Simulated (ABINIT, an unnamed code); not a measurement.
# Quasiparticle gap of Ca2Si (Fm-3m) in ABINIT, part 2 of 2

How does a plane-wave GW calculation on Ca2Si (Fm-3m) run from the first input to the gap?

ABINIT 10.8.3.22 (patched build); LDA and many-body steps on it, plane waves. Known limits of the many-body steps: not at the basis limit; mesh may overstate the screening; coarse k mesh.

So far. Step 2 (Ground state): The gap is direct, at (0.500, 0.500, 0.000). Step 3 (Empty states on the mesh, 2×2×2 mesh, 177 bands): On this mesh the gap is 0.509 eV.

**4. Screening, 2×2×2 mesh, 161 bands, screening to 176.9 eV**

The RPA dielectric matrix is built and inverted for each q.

This step: RPA screening on LDA, plane waves, norm-conserving pseudopotentials.

File run.abi:

```
acell 3*1.0 Angstrom
rprim 
  -0.000000000000 3.585232820000 3.585232820000
  3.585232820000 -0.000000000000 3.585232820000
  3.585232820000 3.585232820000 -0.000000000000
ntypat 2
znucl 20 14
natom 3
typat 1 1 2
xred 
  0.750000000000 0.750000000000 0.750000000000
  0.250000000000 0.250000000000 0.250000000000
  0.000000000000 0.000000000000 0.000000000000
pp_dirpath "pseudos"
pseudos "Ca.upf, Si.upf"
ecut 30
ngkpt 2 2 2
nshiftk 1
shiftk 0 0 0
kptopt 1
chksymbreak 0
istwfk *1
occopt 1
irdwfk 1
optdriver 3
nband 161
ecuteps 6.5
inclvkb 2
awtr 1
symchi 1
indata_prefix "in"
outdata_prefix "out"
tmpdata_prefix "tmp"
```

Started as:

```
$ abinit run.abi > log
```

Numbers of over 12 decimals in the logs are rounded to 6 here.

Output:

```text
.Version 10.8.3.22 of ABINIT. v10.8.2 released Aug 2026.

 Symmetries : space group Fm -3 m (#225); Bravais cF (face-center cubic)
[... echo of the input left out ...]
== DATASET  1 ==================================================================
-   mpi_nproc: 1, omp_nthreads: -1 (-1 if OMP is not activated)

--- !DatasetInfo
iteration_state: {dtset: 1, }
dimensions: {natom: 3, nkpt: 3, mband: 161, nsppol: 1, nspinor: 1, nspden: 1, mpw: 4910, }
cutoff_energies: {ecut:  30.0, pawecutdg:  -1.0, }
electrons: {nelect:   2.40000000E+01, charge:   0.00000000E+00, occopt:   1.00000000E+00, tsmear:   1.00000000E-02, }

 SCREENING: Calculation of the susceptibility and dielectric matrices

 Based on a program developped by R.W. Godby, V. Olevano, G. Onida, and L. Reining.
 Incorporated in ABINIT by V. Olevano, G.-M. Rignanese, and M. Torrent.
.Using double precision arithmetic ; gwpc =  8

[... cell and pseudopotentials left out ...]
--------------------------------------------------------------------------------

 ==== K-mesh for the wavefunctions ====
 Number of points in the irreducible wedge :     3
[... list of points left out ...]
 Together with 48 symmetry operations and time-reversal symmetry
 yields     8 points in the full Brillouin Zone.

 ==== Q-mesh for the screening function ====
 Number of points in the irreducible wedge :     3
[... list of points left out ...]
 Together with 48 symmetry operations and time-reversal symmetry
 yields     8 points in the full Brillouin Zone.

 setmesh: FFT mesh size selected  =    36x   36x   36
          total number of points  =        46656

 vcoul_init : cutoff-mode = AUXILIARY_FUNCTION
 q-points for optical limit:   1
     1)      0.000010    0.000020    0.000030

- screening: taking advantage of time-reversal symmetry
- Maximum band index for partially occupied states nbvw = 12
- Remaining bands to be divided among processors   nbcw = 149
- Number of bands treated by each node ~149

 Number of electrons calculated from density =   24.0000; Expected =   24.0000
 average of density, n =  0.038586
 r_s =    1.8358
 omega_plasma =   18.9484 [eV]

 calculating chi0 at frequencies [eV] :
  1    0.000000E+00    0.000000E+00
  2    0.000000E+00    1.894837E+01

--------------------------------------------------------------------------------
  q-point number  1        q = ( 0.000000, 0.000000, 0.000000) [r.l.u.]
--------------------------------------------------------------------------------
[... chi0 elements left out ...]
 For q-point:  0.000010 0.000020 0.000030
  dielectric constant =  68.3800
  dielectric constant without local fields =  90.4140

  Average fulfillment of the sum rule on Im[epsilon] for q-point    1 :     72.24  [%]
[... wings left out ...]
  q-point number  2        q = ( 0.500000, 0.000000, 0.000000) [r.l.u.]
--------------------------------------------------------------------------------
[... chi0 elements left out ...]
  Average fulfillment of the sum rule on Im[epsilon] for q-point    2 :     75.26  [%]

 [... 1 further q-points ...]
```

Numbers from this step:

| Quantity | Value |
| --- | --- |
| ε∞ with local fields, on this mesh, along the program's q direction | 68.38 |
| the same without local fields | 90.41 |
| plasma frequency | 18.95 eV |
| plane waves in the screening matrix | 531 |

Local fields lower ε∞ by 24 %. On a Γ-centred mesh this coarse the value itself is usually too large, while a short band sum pulls it down.

**5. Self-energy, 2×2×2 mesh, 161 bands, screening to 176.9 eV**

The self-energy is evaluated for the states that the input lists, and the levels follow from it, in one-shot runs by the linearised quasiparticle equation.

This step: G0W0 on LDA, plane waves, norm-conserving pseudopotentials.

run.abi: that of step 4 with these lines changed.

```diff
@@ -24,8 +24,17 @@
 irdwfk 1
-optdriver 3
+optdriver 4
 nband 161
+gwcalctyp 0
+ecutsigx 30
+symsigma 1
+nkptgw 2
+kptgw 
+  0.5000000000 0.5000000000 0.0000000000
+  0.0000000000 0.0000000000 0.0000000000
+bdgw 
+  11 14
+  10 15
 ecuteps 6.5
-inclvkb 2
-awtr 1
-symchi 1
+irdscr 1
+ppmodel 1
 indata_prefix "in"
```

Started as:

```
$ abinit run.abi > log
```

Output:

```text
.Version 10.8.3.22 of ABINIT. v10.8.2 released Aug 2026.

 Symmetries : space group Fm -3 m (#225); Bravais cF (face-center cubic)
[... echo of the input left out ...]
== DATASET  1 ==================================================================
-   mpi_nproc: 1, omp_nthreads: -1 (-1 if OMP is not activated)

--- !DatasetInfo
iteration_state: {dtset: 1, }
dimensions: {natom: 3, nkpt: 3, mband: 161, nsppol: 1, nspinor: 1, nspden: 1, mpw: 4910, }
cutoff_energies: {ecut:  30.0, pawecutdg:  -1.0, }
electrons: {nelect:   2.40000000E+01, charge:   0.00000000E+00, occopt:   1.00000000E+00, tsmear:   1.00000000E-02, }

 SIGMA: Calculation of the GW corrections

 Based on a program developped by R.W. Godby, V. Olevano, G. Onida, and L. Reining.
 Incorporated in ABINIT by V. Olevano, G.-M. Rignanese, and M. Torrent.
.Using double precision arithmetic ; gwpc =  8

[... cell and pseudopotentials left out ...]
--------------------------------------------------------------------------------

 ==== K-mesh for the wavefunctions ====
 Number of points in the irreducible wedge :     3
[... list of points left out ...]
 Together with 48 symmetry operations and time-reversal symmetry
 yields     8 points in the full Brillouin Zone.

 ==== Q-mesh for screening function ====
 Number of points in the irreducible wedge :     3
[... list of points left out ...]
 Together with 48 symmetry operations and time-reversal symmetry
 yields     8 points in the full Brillouin Zone.

 vcoul_init : cutoff-mode = AUXILIARY_FUNCTION
 q-points for optical limit:   1
     1)      0.000010    0.000020    0.000030
 setmesh: FFT mesh size selected  =    48x   48x   48
          total number of points  =       110592

 Number of electrons calculated from density =   24.0000; Expected =   24.0000
 average of density, n =  0.038586
 r_s =    1.8358
 omega_plasma =   18.9484 [eV]

 === KS Band Gaps ===
  >>>> For spin  1
   Minimum direct gap =   0.5088 [eV], located at k-point      :   0.5000  0.5000  0.0000
   Fundamental gap    =   0.5088 [eV], Top of valence bands at :   0.5000  0.5000  0.0000
                                       Bottom of conduction at :   0.5000  0.5000  0.0000
 SIGMA fundamental parameters:
 PLASMON POLE MODEL  1
 number of plane-waves for SigmaX                 4909
 number of plane-waves for SigmaC and W            531
 number of plane-waves for wavefunctions          4909
 number of bands                                   161
 number of independent spin polarizations            1
 number of spinorial components                      1
 number of k-points in IBZ                           3
 number of q-points in IBZ                           3
 number of symmetry operations                      48
 number of k-points in BZ                            8
 number of q-points in BZ                            8
 number of frequencies for dSigma/dE                 9
 frequency step for dSigma/dE [eV]                0.25
 number of omega for Sigma on real axis              0
 max omega for Sigma on real axis  [eV]           0.00
 zcut for avoiding poles [eV]                     0.10

 EPSILON^-1 parameters (SCR file):
 dimension of the eps^-1 matrix on file            531
 dimension of the eps^-1 matrix used               531
 number of plane-waves for wavefunctions          4909
 number of bands                                   161
 number of q-points in IBZ                           3
 number of frequencies                               2
 number of real frequencies                          1
 number of imag frequencies                          1

 matrix elements of self-energy operator (all in [eV])

 Perturbative Calculation

--- !SelfEnergy_ee
iteration_state: {dtset: 1, }
kpoint     : [   0.500,    0.500,    0.000, ]
spin       : 1
KS_gap     :    0.509
QP_gap     :    1.175
Delta_QP_KS:    0.667
data: !SigmaeeData |
     Band     E0 <VxcDFT>   SigX SigC(E0)      Z dSigC/dE  Sig(E)    E-E0       E
       11   3.544  -9.945 -11.419   1.094   0.749  -0.336 -10.230  -0.285   3.259
       12   3.544  -9.945 -11.419   1.094   0.749  -0.336 -10.230  -0.285   3.259
       13   4.053  -8.148  -3.922  -3.732   0.772  -0.295  -7.766   0.382   4.435
       14   5.109 -10.552  -5.178  -4.262   0.760  -0.315  -9.706   0.846   5.955

--- !SelfEnergy_ee
iteration_state: {dtset: 1, }
kpoint     : [   0.000,    0.000,    0.000, ]
spin       : 1
KS_gap     :    2.037
QP_gap     :    2.196
Delta_QP_KS:    0.159
data: !SigmaeeData |
     Band     E0 <VxcDFT>   SigX SigC(E0)      Z dSigC/dE  Sig(E)    E-E0       E
       10   3.150 -10.302 -11.207   0.907   0.747  -0.338 -10.300   0.001   3.152
       11   3.150 -10.302 -11.207   0.907   0.747  -0.338 -10.300   0.001   3.152
       12   3.150 -10.302 -11.207   0.907   0.747  -0.338 -10.300   0.001   3.152
       13   5.187  -8.012  -3.754  -4.049   0.767  -0.303  -7.852   0.160   5.347
       14   5.307 -11.657  -5.687  -4.490   0.755  -0.324 -10.540   1.117   6.425
       15   5.307 -11.657  -5.687  -4.490   0.755  -0.324 -10.540   1.117   6.425

== END DATASET(S) ==============================================================
================================================================================

 -outvars: echo values of variables after computation  --------
           etotal      0.0000000000E+00
            nband         161
             nkpt           3
          spgroup         225
 [... the other variables as echoed above ...]

 Calculation completed.
```

This step gave:

```
G0W0 gap on the points computed              : 1.176 eV
starting gap on the mesh                     : 0.5089 eV
k of the valence top                         : 0.5, 0.5, 0
k of the conduction bottom                   : 0.5, 0.5, 0
Z at the valence top                         : 0.749
Z at the conduction bottom                   : 0.772
least direct G0W0 gap on the computed points : 1.176 eV
```

The gap on the mesh goes from 0.51 eV to 1.18 eV, a correction of +0.67 eV.

Limits: finite bands, cutoff and mesh; coarse k mesh. v1 is the top filled band, c1 the lowest empty one. Levels before and after the correction, in eV, zero at the valence-band top of each column:

|  | conduction bottom | valence top |
| --- | --- | --- |
| Kohn-Sham | 0.51 | 0.00 |
| G0W0 | 1.18 | 0.00 |

|  | level | energy (eV) |
| --- | --- | --- |
| Kohn-Sham | (0.5 0.5 0) v2-v1 | 0.000 |
| Kohn-Sham | (0.5 0.5 0) c1 | 0.509 |
| Kohn-Sham | (0.5 0.5 0) c2 | 1.565 |
| G0W0 | (0.5 0.5 0) v2-v1 | 0.000 |
| G0W0 | (0.5 0.5 0) c1 | 1.176 |
| G0W0 | (0.5 0.5 0) c2 | 2.696 |

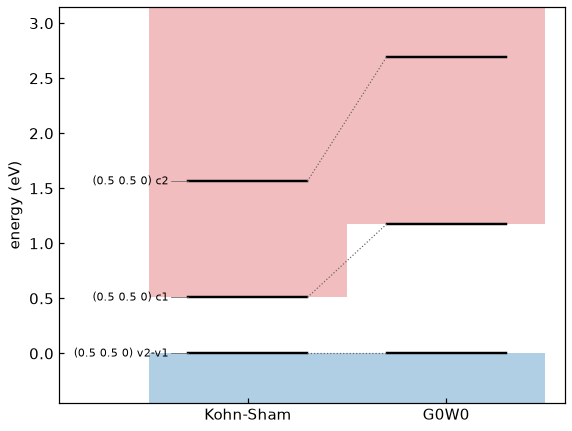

Levels before and after the correction. Shaded: valence and conduction bands.

**7. Outcome**

```json
{"LDA gap": "0.51 eV, direct", "G0W0 gap on the mesh": "1.18 eV", "GW settings": "2×2×2 mesh, 161 bands, screening to 176.9 eV, Godby-Needs plasmon pole", "known limits": "not at the basis limit; mesh may overstate the screening; coarse k mesh"}
```

G0W0 moves the gap on the mesh from 0.51 eV to 1.18 eV (+0.67 eV), with Z of 0.75 and 0.77 at the edges. Local fields lower the RPA ε∞ on this mesh from 90.41 to 68.38; a Γ-centred mesh this coarse tends to raise both, most where the direct gap is narrow, while a short band sum lowers them. Only 2 of the mesh's irreducible points were corrected, so a valley elsewhere could overtake. Bands and cutoff are finite, so the gap is not at the basis limit. The miss can reach some tenths of an eV and take either sign; the mesh is an error of its own. In the G0W0 run levels were corrected at 2 k points alone, so a gap called «on the mesh» is the least over those, and an edge elsewhere would be missed. The 2×2×2 mesh is coarse for this cell, which bears on the long-range parts of exchange and screening. The RPA ε∞ on this mesh reaches over 25; with a narrow direct gap a coarse mesh can overstate it, and the correction is then too small.

[Paths, hosts, dates, memory and timing lines, banners, echoed tables and standing remarks are left out of the program output.]

[Logs are printed without paths, hosts, clocks, repeated set-up lines and the standing remarks that a program may print on its own settings, such as how far it seeks lower states.]

[Runs of the session that timed out or met a known fault of the program may be left out.]

[Hosts, paths, dates, database ids (printed as entryN), source tags and the programs' standing remarks are cut or masked in the printed files.]

[G0W0 gaps are taken among the corrected bands and points alone; a level outside them can change the order at an edge.]

[Where the unnamed code stands beside ABINIT at settings called matched, ABINIT's density can come from a denser mesh and the files from another edition; pairs whose starting gaps differed by over 0.03 eV were left out, so agreement reads better than it is.]
